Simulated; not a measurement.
# Preparing BaTiO3 (R3m) as a host crystal

Aim: the runs on the perfect crystal BaTiO3 (R3m) that a defect calculation needs first.

Main program and level: unnamed code; plane-wave PAW DFT, PBEsol; relaxation of the defect-free supercell in its symmetry, in the first sound run; inputs show where later runs differ.

### Step 1. Starting point

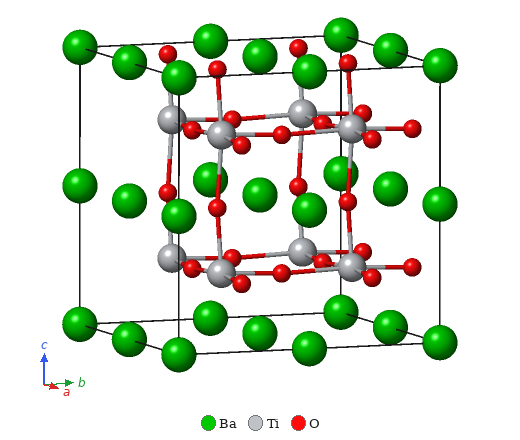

The cell as given, slightly off an axis (barium green, titanium light grey, oxygen red). Some periodic images of atoms are drawn too.

### Step 2. Defect free supercell relaxed in its symmetry

This cell, the one that will hold the defects, is built from the relaxed host. Its coarser k-points can move the atoms a little, so it is relaxed from the symmetric sites, as the reference for the test of stability.

Input file pristine.symmetric/input.yaml:

```yaml
crystal:
  lattice:
    - [5.6345952377, 3.2531350443, 4.6165931971]
    - [-5.6345952377, 3.2531350443, 4.6165931971]
    - [0.0, -6.5062701875, 4.6165931275]
  atoms:
    - { symbol: Ba, position: [0.000192783, 0.000192783, 0.000192783] }
    - { symbol: Ti, position: [0.2557185588, 0.2557185588, 0.2557185588] }
    - { symbol: O, position: [0.2442632416, 0.491112675, 0.2442632416] }
    - { symbol: O, position: [0.2442632416, 0.2442632416, 0.491112675] }
    - { symbol: O, position: [0.491112675, 0.2442632416, 0.2442632416] }
    - { symbol: Ba, position: [0.000192783, 0.000192783, 0.500192783] }
    - { symbol: Ti, position: [0.2557185588, 0.2557185588, 0.7557185588] }
    - { symbol: O, position: [0.2442632416, 0.491112675, 0.7442632416] }
    - { symbol: O, position: [0.2442632416, 0.2442632416, 0.991112675] }
    - { symbol: O, position: [0.491112675, 0.2442632416, 0.7442632416] }
    - { symbol: Ba, position: [0.000192783, 0.500192783, 0.000192783] }
    - { symbol: Ti, position: [0.2557185588, 0.7557185588, 0.2557185588] }
    - { symbol: O, position: [0.2442632416, 0.991112675, 0.2442632416] }
    - { symbol: O, position: [0.2442632416, 0.7442632416, 0.491112675] }
    - { symbol: O, position: [0.491112675, 0.7442632416, 0.2442632416] }
    - { symbol: Ba, position: [0.000192783, 0.500192783, 0.500192783] }
    - { symbol: Ti, position: [0.2557185588, 0.7557185588, 0.7557185588] }
    - { symbol: O, position: [0.2442632416, 0.991112675, 0.7442632416] }
    - { symbol: O, position: [0.2442632416, 0.7442632416, 0.991112675] }
    - { symbol: O, position: [0.491112675, 0.7442632416, 0.7442632416] }
    - { symbol: Ba, position: [0.500192783, 0.000192783, 0.000192783] }
    - { symbol: Ti, position: [0.7557185588, 0.2557185588, 0.2557185588] }
    - { symbol: O, position: [0.7442632416, 0.491112675, 0.2442632416] }
    - { symbol: O, position: [0.7442632416, 0.2442632416, 0.491112675] }
    - { symbol: O, position: [0.991112675, 0.2442632416, 0.2442632416] }
    - { symbol: Ba, position: [0.500192783, 0.000192783, 0.500192783] }
    - { symbol: Ti, position: [0.7557185588, 0.2557185588, 0.7557185588] }
    - { symbol: O, position: [0.7442632416, 0.491112675, 0.7442632416] }
    - { symbol: O, position: [0.7442632416, 0.2442632416, 0.991112675] }
    - { symbol: O, position: [0.991112675, 0.2442632416, 0.7442632416] }
    - { symbol: Ba, position: [0.500192783, 0.500192783, 0.000192783] }
    - { symbol: Ti, position: [0.7557185588, 0.7557185588, 0.2557185588] }
    - { symbol: O, position: [0.7442632416, 0.991112675, 0.2442632416] }
    - { symbol: O, position: [0.7442632416, 0.7442632416, 0.491112675] }
    - { symbol: O, position: [0.991112675, 0.7442632416, 0.2442632416] }
    - { symbol: Ba, position: [0.500192783, 0.500192783, 0.500192783] }
    - { symbol: Ti, position: [0.7557185588, 0.7557185588, 0.7557185588] }
    - { symbol: O, position: [0.7442632416, 0.991112675, 0.7442632416] }
    - { symbol: O, position: [0.7442632416, 0.7442632416, 0.991112675] }
    - { symbol: O, position: [0.991112675, 0.7442632416, 0.7442632416] }
basis:
  ecutwfc: 420
  xc_grid: 2
hamiltonian:
  xc: pbesol
kpoints:
  mp_grid: { grid: [1, 1, 1] }
scf:
  occupations: { method: fermi_dirac, width: 0.01 }
  max_iter: 100
  lower_state_search: "off"
output:
  forces: true
relax:
  f_tol: 0.015
  max_steps: 60
  escape_saddle: false
checkpoint:
  write: "../pristine.symmetric.run"
  compress: false
  write_wavefunctions: false
  write_every: 100000
```

Started as:

```sh
$ dft run input.yaml --threads 4 --pin off --max-ram 9420MiB --backend cpu --events-out ev --progress --plain --runs-dir out
```

Numbers of over 12 decimals in the logs are rounded to 6 here.

The log of the run:

```text
[... repeated set-up lines and file paths are left out, and long positions are rounded to six places ...]
Engine: dft, aarch64-unknown-linux-gnu
Pseudopotentials: kind: paw
Pseudopotential: Ba, paw, valence charge 10, recommended cutoff 420 eV (normal), Ba.paw
Pseudopotential: Ti, paw, valence charge 12, recommended cutoff 420 eV (normal), Ti.paw
Pseudopotential: O, paw, valence charge 6, recommended cutoff 420 eV (normal), O.paw
Functional definition: PBEsol
  exchange = pbesol_x
  correlation = pbesol_c
Crystal: 40 atoms, lattice volume = 507.736 Å³
Basis set: ecut = 420 eV, 9861 PW (Γ), exchange–correlation on 108×108×108 points (8 copies of the dense FFT grid, shifted against one another)
Bands: 200, of which v1, the nominal top of the filled ones, is band 160 counted from 1 (159 counted from 0)
Symmetry: 48 space group operations
Space group: R3m (ITA 160), of the structure as read, at distance tolerance 8.0e-5 Å
k-points: 1
Non-local potential: Ba, projectors of the file, l = 0: 3, l = 1: 2, l = 2: 2, l = 3: 2
Non-local potential: Ti, projectors of the file, l = 0: 3, l = 1: 2, l = 2: 3, l = 3: 1
Non-local potential: O, projectors of the file, l = 0: 2, l = 1: 2, l = 2: 1
PAW form: soft (Blöchl's): semilocal exchange-correlation on the pseudo side does not see the compensation charge
PAW frozen core: Ba, regenerated for the run's functional, and the local potential with it (the file was generated under x = pbe(κ = 0.804, μ = 0.219515), c = pbe(β = 0.066725))
PAW frozen core: Ti, regenerated for the run's functional, and the local potential with it (the file was generated under x = pbe(κ = 0.804, μ = 0.219515), c = pbe(β = 0.066725))
PAW frozen core: O, regenerated for the run's functional, and the local potential with it (the file was generated under x = pbe(κ = 0.804, μ = 0.219515), c = pbe(β = 0.066725))
PAW one-centre angular grid: Ba, 194 points (default); XC on 64 Gauss nodes
PAW one-centre angular grid: Ti, 590 points (default); XC on 64 Gauss nodes
PAW one-centre angular grid: O, 110 points (default); XC on 64 Gauss nodes
Initial density: superposition of atomic densities (neutral atoms: chi_scale 0, normalization atom), corrected by the library's trained network
Initial wavefunctions: pseudopotential atomic-orbital guess
Functional: x = pbesol(κ = 0.804, μ = 0.123457), c = pbesol(β = 0.046)
SCF iter   1: F=—  HF=-80216.052265 eV  |F-HF|=—  |Δ(HF+E_count)|=         —  Δρ=1.25e-2  dr2=5.38e-1  ethr=1.77e-3  ⟨swp⟩=6.0  Hψ=839  notcnv=0
preconditioner: auto → Resta (q_TF=auto, 2.526 Å⁻¹)  ε∞=6.0  [insulator: Δε(μ)=2.138 eV  Ē_g=11.832 eV  σ=0.010 eV  W_gap=1.00  n_scr=146 (ndim 8)  ℏωp=26.4 eV  f_vac=0.000  D(μ)=0.00/eV (n_scr^D=0)  ε∞_Penn≈6.0]
SCF iter   2: F=—  HF=-80215.903516 eV  |F-HF|=—  |Δ(HF+E_count)|=   1.49e-1  Δρ=3.27e-3  dr2=3.65e-2  ethr=1.68e-4  ⟨swp⟩=2.0  Hψ=308  notcnv=0  defer=32
SCF iter   3: F=—  HF=-80215.897307 eV  |F-HF|=—  |Δ(HF+E_count)|=   6.21e-3  Δρ=1.12e-3  dr2=4.09e-3  ethr=1.14e-5  ⟨swp⟩=3.0  Hψ=335  notcnv=0  defer=34
SCF iter   4: F=—  HF=-80215.895256 eV  |F-HF|=—  |Δ(HF+E_count)|=   2.05e-3  Δρ=1.51e-4  dr2=1.09e-4  ethr=1.28e-6  ⟨swp⟩=2.0  Hψ=240  notcnv=0  defer=34
SCF iter   5: F=—  HF=-80215.895303 eV  |F-HF|=—  |Δ(HF+E_count)|=   4.71e-5  Δρ=4.70e-5  dr2=7.52e-6  ethr=3.41e-8  ⟨swp⟩=2.0  Hψ=323  notcnv=0  defer=34
SCF iter   6: F=-80215.895306 eV  HF=-80215.895306 eV  |F-HF|=2.73e-7  |Δ(HF+E_count)|=   2.81e-6  Δρ=1.17e-5  dr2=6.17e-7  ethr=1.76e-9  ⟨swp⟩=5.0  Hψ=610  notcnv=0
SCF 1 converged in 6 iterations: F = -80215.895306 eV  dr2 = 6.17e-7
  greatest PAW one-centre occupation: 0.999 electrons in one spin orbital (limit 2), on the Ti atom at site 36 (counted from 0), in its partial waves of l = 0
relax step   1: F+E_penalty+E_count = -80215.89530596 eV  Δ(F+E_penalty+E_count) = +0.000e0 eV  max|allowed force component| = 2.293e0 eV/Å  Δτ_max = 0.0000 Å  (6 SCF iters, dr2 threshold 5.63e-6 eV, accepted)
[... the SCF cycles and remarks between the steps are left out from here to the last step ...]
relax step   2: F+E_penalty+E_count = -80216.93325830 eV  Δ(F+E_penalty+E_count) = -1.038e0 eV  max|allowed force component| = 1.407e0 eV/Å  Δτ_max = 0.0657 Å  (6 SCF iters, dr2 threshold 1.00e-4 eV, accepted)
relax step   3: F+E_penalty+E_count = -80215.44092799 eV  Δ(F+E_penalty+E_count) = +1.492e0 eV  max|allowed force component| = 2.709e0 eV/Å  Δτ_max = 0.1595 Å  (6 SCF iters, dr2 threshold 1.00e-4 eV, rejected (line search))
relax step   4: F+E_penalty+E_count = -80217.60771060 eV  Δ(F+E_penalty+E_count) = -6.745e-1 eV  max|allowed force component| = 2.504e-1 eV/Å  Δτ_max = 0.0431 Å  (8 SCF iters, accepted)
relax step   5: F+E_penalty+E_count = -80217.56411072 eV  Δ(F+E_penalty+E_count) = +4.360e-2 eV  max|allowed force component| = 4.045e-1 eV/Å  Δτ_max = 0.0772 Å  (6 SCF iters, dr2 threshold 3.92e-6 eV, rejected (line search))
relax step   6: F+E_penalty+E_count = -80217.65302312 eV  Δ(F+E_penalty+E_count) = -4.531e-2 eV  max|allowed force component| = 2.192e-2 eV/Å  Δτ_max = 0.0340 Å  (6 SCF iters, accepted)
relax step   7: F+E_penalty+E_count = -80217.65303149 eV  Δ(F+E_penalty+E_count) = -8.373e-6 eV  max|allowed force component| = 4.296e-2 eV/Å  Δτ_max = 0.0024 Å  (6 SCF iters, accepted)
SCF iter   1: F=—  HF=-80217.653683 eV  |F-HF|=—  |Δ(HF+E_count)|=         —  Δρ=2.33e-4  dr2=3.41e-4  ethr=3.53e-7  ⟨swp⟩=2.0  Hψ=364  notcnv=0  defer=34
SCF iter   2: F=—  HF=-80217.653609 eV  |F-HF|=—  |Δ(HF+E_count)|=   7.40e-5  Δρ=1.19e-4  dr2=9.76e-5  ethr=1.06e-7  ⟨swp⟩=1.0  Hψ=230  notcnv=0  defer=34
SCF iter   3: F=—  HF=-80217.653356 eV  |F-HF|=—  |Δ(HF+E_count)|=   2.53e-4  Δρ=1.16e-5  dr2=5.61e-7  ethr=3.05e-8  ⟨swp⟩=3.0  Hψ=392  notcnv=0  defer=34
iter 4 did not close the SCF: its close was put off for the readings that it lacked (scf_convergence_deferred on its scf_iter line)
SCF iter   4: F=-80217.653356 eV  HF=-80217.653356 eV  |F-HF|=1.21e-8  |Δ(HF+E_count)|=   1.97e-8  Δρ=2.18e-6  dr2=2.92e-8  ethr=1.75e-10  ⟨swp⟩=2.0  Hψ=313  notcnv=0  defer=34
iter 5 did not close the SCF: its close was put off for the readings that it lacked (scf_convergence_deferred on its scf_iter line)
SCF iter   5: F=-80217.653356 eV  HF=-80217.653356 eV  |F-HF|=5.09e-10  |Δ(HF+E_count)|=   1.60e-9  Δρ=4.39e-7  dr2=1.22e-9  ethr=9.13e-12  ⟨swp⟩=2.0  Hψ=320  notcnv=0  defer=34
SCF iter   6: F=-80217.653356 eV  HF=-80217.653356 eV  |F-HF|=1.31e-10  |Δ(HF+E_count)|=  7.28e-11  Δρ=2.46e-7  dr2=2.02e-10  ethr=1.00e-12  ⟨swp⟩=2.0  Hψ=481  notcnv=0
SCF 8 converged in 6 iterations: F = -80217.653356 eV  dr2 = 2.02e-10
relax step   8: F+E_penalty+E_count = -80217.65335567 eV  Δ(F+E_penalty+E_count) = -3.242e-4 eV  max|allowed force component| = 1.025e-3 eV/Å  Δτ_max = 0.0016 Å  (6 SCF iters, accepted)
SCF converged after 6 iterations
Free energy (F): -80217.653356 eV
Harris-Foulkes:  -80217.653356 eV  (|F-HF|=1.31e-10)
Internal energy: -80217.653356 eV  (E = F + TS)
E sigma→0 (E₀):  -80217.653356 eV
Fermi energy:    11.767985 eV
--- Per-component energies (eV) ---
  E_band       = -1080.747048
  E_kinetic    = 7779.741329
  E_local      = -16935.992762  (includes V_loc(G=0)·N_el)
  E_nonlocal   = 1665.759312
  E_hartree    = 6626.677866
  E_xc         = -3895.687547
  E_vxc        = -4352.128736  (∫ρ·V_xc dr)
  E_paw        = -52944.585833  (= ΣΔE_a)
  E_vpaw       = -2491.541660  (= ΣTr[D̂ρ^β])
  E_aug_tail   = 0.058975  (compensation charges beyond the density's cutoff)
  E_ewald      = -22516.798143
  E_core_change = 3.173449  (= ΣΔE_core)
  E_smearing   = -0.000000  (= −TS)
  E_closure    = 0.000000  (closes the sum)
  Σ components = -80217.653356   (vs F -80217.653356, Δ=0.00e0)
--- Forces (eV/Å), atoms counted from 1 ---
  atom   1  Ba     0.00000000    -0.00000000     0.00088548
  atom   2  Ti    -0.00000000     0.00000000    -0.00102664
  atom   3  O     -0.00067613     0.00039036     0.00004463
  atom   4  O      0.00000000    -0.00078073     0.00004463
  atom   5  O      0.00067613     0.00039036     0.00004463
  atom   6  Ba     0.00000000    -0.00000000     0.00088548
  atom   7  Ti    -0.00000000     0.00000000    -0.00102664
  atom   8  O     -0.00067613     0.00039036     0.00004463
  atom   9  O      0.00000000    -0.00078073     0.00004463
  atom  10  O      0.00067613     0.00039036     0.00004463
  atom  11  Ba     0.00000000    -0.00000000     0.00088548
  atom  12  Ti    -0.00000000     0.00000000    -0.00102664
  atom  13  O     -0.00067613     0.00039036     0.00004463
  atom  14  O      0.00000000    -0.00078073     0.00004463
  atom  15  O      0.00067613     0.00039036     0.00004463
  atom  16  Ba     0.00000000    -0.00000000     0.00088548
  atom  17  Ti    -0.00000000     0.00000000    -0.00102664
  atom  18  O     -0.00067613     0.00039036     0.00004463
  atom  19  O      0.00000000    -0.00078073     0.00004463
  atom  20  O      0.00067613     0.00039036     0.00004463
  atom  21  Ba     0.00000000    -0.00000000     0.00088548
  atom  22  Ti    -0.00000000     0.00000000    -0.00102664
  atom  23  O     -0.00067613     0.00039036     0.00004463
  atom  24  O      0.00000000    -0.00078073     0.00004463
  atom  25  O      0.00067613     0.00039036     0.00004463
  atom  26  Ba     0.00000000    -0.00000000     0.00088548
  atom  27  Ti    -0.00000000     0.00000000    -0.00102664
  atom  28  O     -0.00067613     0.00039036     0.00004463
  atom  29  O      0.00000000    -0.00078073     0.00004463
  atom  30  O      0.00067613     0.00039036     0.00004463
  atom  31  Ba     0.00000000    -0.00000000     0.00088548
  atom  32  Ti    -0.00000000     0.00000000    -0.00102664
  atom  33  O     -0.00067613     0.00039036     0.00004463
  atom  34  O      0.00000000    -0.00078073     0.00004463
  atom  35  O      0.00067613     0.00039036     0.00004463
  atom  36  Ba     0.00000000    -0.00000000     0.00088548
  atom  37  Ti    -0.00000000     0.00000000    -0.00102664
  atom  38  O     -0.00067613     0.00039036     0.00004463
  atom  39  O      0.00000000    -0.00078073     0.00004463
  atom  40  O      0.00067613     0.00039036     0.00004463
  max |Σ_I F_I| component: 5.82e-5 eV/Å
--- Relaxed structure (8 steps of the walk, 6 accepted, 0 SCFs on fresh bases) ---
  F+E_penalty+E_count = -80217.65335567 eV   max|allowed force component| = 1.025e-3 eV/Å
  atoms:
    - { symbol: Ba, position: [0.004437, 0.004437, 0.004437] }
    - { symbol: Ti, position: [0.263519, 0.263519, 0.263519] }
    - { symbol: O, position: [0.239265, 0.489066, 0.239265] }
    - { symbol: O, position: [0.239265, 0.239265, 0.489066] }
    - { symbol: O, position: [0.489066, 0.239265, 0.239265] }
    - { symbol: Ba, position: [0.004437, 0.004437, 0.504437] }
    - { symbol: Ti, position: [0.263519, 0.263519, 0.763519] }
    - { symbol: O, position: [0.239265, 0.489066, 0.739265] }
    - { symbol: O, position: [0.239265, 0.239265, 0.989066] }
    - { symbol: O, position: [0.489066, 0.239265, 0.739265] }
    - { symbol: Ba, position: [0.004437, 0.504437, 0.004437] }
    - { symbol: Ti, position: [0.263519, 0.763519, 0.263519] }
    - { symbol: O, position: [0.239265, 0.989066, 0.239265] }
    - { symbol: O, position: [0.239265, 0.739265, 0.489066] }
    - { symbol: O, position: [0.489066, 0.739265, 0.239265] }
    - { symbol: Ba, position: [0.004437, 0.504437, 0.504437] }
    - { symbol: Ti, position: [0.263519, 0.763519, 0.763519] }
    - { symbol: O, position: [0.239265, 0.989066, 0.739265] }
    - { symbol: O, position: [0.239265, 0.739265, 0.989066] }
    - { symbol: O, position: [0.489066, 0.739265, 0.739265] }
    - { symbol: Ba, position: [0.504437, 0.004437, 0.004437] }
    - { symbol: Ti, position: [0.763519, 0.263519, 0.263519] }
    - { symbol: O, position: [0.739265, 0.489066, 0.239265] }
    - { symbol: O, position: [0.739265, 0.239265, 0.489066] }
    - { symbol: O, position: [0.989066, 0.239265, 0.239265] }
    - { symbol: Ba, position: [0.504437, 0.004437, 0.504437] }
    - { symbol: Ti, position: [0.763519, 0.263519, 0.763519] }
    - { symbol: O, position: [0.739265, 0.489066, 0.739265] }
    - { symbol: O, position: [0.739265, 0.239265, 0.989066] }
    - { symbol: O, position: [0.989066, 0.239265, 0.739265] }
    - { symbol: Ba, position: [0.504437, 0.504437, 0.004437] }
    - { symbol: Ti, position: [0.763519, 0.763519, 0.263519] }
    - { symbol: O, position: [0.739265, 0.989066, 0.239265] }
    - { symbol: O, position: [0.739265, 0.739265, 0.489066] }
    - { symbol: O, position: [0.989066, 0.739265, 0.239265] }
    - { symbol: Ba, position: [0.504437, 0.504437, 0.504437] }
    - { symbol: Ti, position: [0.763519, 0.763519, 0.763519] }
    - { symbol: O, position: [0.739265, 0.989066, 0.739265] }
    - { symbol: O, position: [0.739265, 0.739265, 0.989066] }
    - { symbol: O, position: [0.989066, 0.739265, 0.739265] }
```

Wall time 19 s (4 threads of Arm Neoverse V1, shared host); peak memory 0.63 GiB.

Relaxation path:

```csv
step,energy less that of the first step (eV),largest force component (eV/Å)
1,0.0000,2.2930
2,-1.0380,1.4068
3,0.4544,2.7089
4,-1.7124,0.2504
5,-1.6688,0.4045
6,-1.7577,0.0219
7,-1.7577,0.0430
8,-1.7580,0.0010
```

Relaxation steps 3, 5 were tried and not accepted.

The run keeps the 48 symmetry operations that it works with, so distortions that break them were not tested.

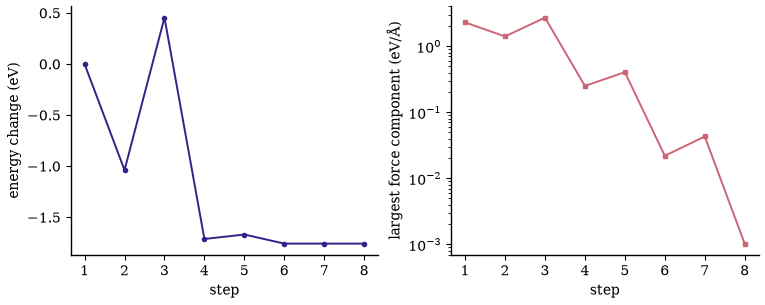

Energy and largest force along the relaxation.

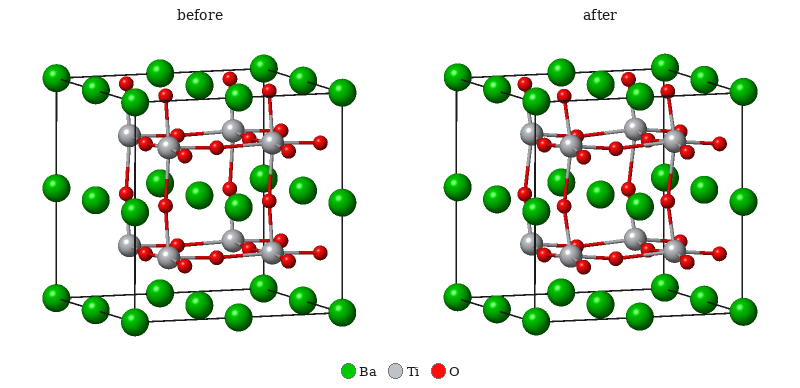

The structure before and after the relaxation, drawn at the same scale.

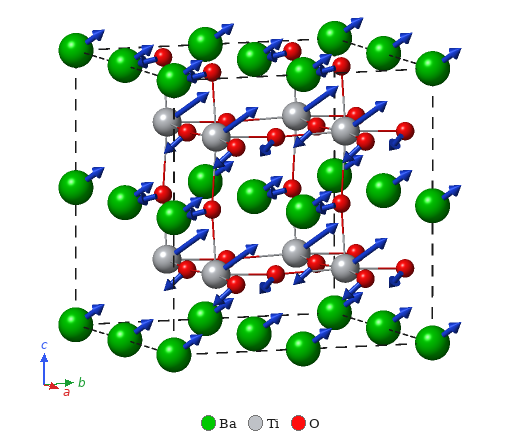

Displacements in the relaxation, exaggerated; the longest in the cell stands for 0.11 Å. Some periodic images of atoms are drawn too.

The atoms that moved most (Å):

```csv
atom,dx,dy,dz,length
Ti2,0.000,0.000,0.108,0.108
Ti12,0.000,0.000,0.108,0.108
Ti22,0.000,0.000,0.108,0.108
Ti7,0.000,0.000,0.108,0.108
Ti37,0.000,0.000,0.108,0.108
Ti17,0.000,0.000,0.108,0.108
Ti27,0.000,0.000,0.108,0.108
Ti32,0.000,0.000,0.108,0.108
```

The relaxed structure:

```xyz
40
Lattice="5.6346 3.2531 4.6166 -5.6346 3.2531 4.6166 0.0000 -6.5063 4.6166" Properties=species:S:1:pos:R:3 pbc="T T T"
Ba    0.0000    0.0000    0.0614
Ti    0.0000    0.0000    3.6497
O    -1.4075    0.8126    4.4670
O     0.0000   -1.6253    4.4670
O     1.4075    0.8126    4.4670
Ba    0.0000   -3.2531    2.3697
Ti    0.0000   -3.2531    5.9580
O    -1.4075   -2.4405    6.7753
O     0.0000   -4.8784    6.7753
O     1.4075   -2.4405    6.7753
Ba   -2.8173    1.6266    2.3697
Ti   -2.8173    1.6266    5.9580
O    -4.2248    2.4392    6.7753
O    -2.8173    0.0013    6.7753
O    -1.4098    2.4392    6.7753
Ba   -2.8173   -1.6266    4.6780
Ti   -2.8173   -1.6266    8.2663
O    -4.2248   -0.8139    9.0836
O    -2.8173   -3.2518    9.0836
O    -1.4098   -0.8139    9.0836
Ba    2.8173    1.6266    2.3697
Ti    2.8173    1.6266    5.9580
O     1.4098    2.4392    6.7753
O     2.8173    0.0013    6.7753
O     4.2248    2.4392    6.7753
Ba    2.8173   -1.6266    4.6780
Ti    2.8173   -1.6266    8.2663
O     1.4098   -0.8139    9.0836
O     2.8173   -3.2518    9.0836
O     4.2248   -0.8139    9.0836
Ba    0.0000    3.2531    4.6780
Ti    0.0000    3.2531    8.2663
O    -1.4075    4.0658    9.0836
O     0.0000    1.6279    9.0836
O     1.4075    4.0658    9.0836
Ba    0.0000    0.0000    6.9863
Ti    0.0000    0.0000   10.5746
O    -1.4075    0.8126   11.3919
O     0.0000   -1.6253   11.3919
O     1.4075    0.8126   11.3919
```

The relaxation ends 44 meV an atom lower, with a largest force component of 0.0010 eV/Å.

(Continued in part 2 of 3.)

[Logs are printed without paths, hosts, clocks, repeated set-up lines and the standing remarks that a program may print on its own settings, such as how far it seeks lower states.]

[Hosts, paths, dates, database ids (printed as entryN), source tags and the programs' standing remarks are cut or masked in the printed files.]

[Runs of the host that timed out are not shown.]

[For some hosts the program warned that the k-mesh of the response run may be too coarse for force constants and the static dielectric constant; such warnings are not always shown.]
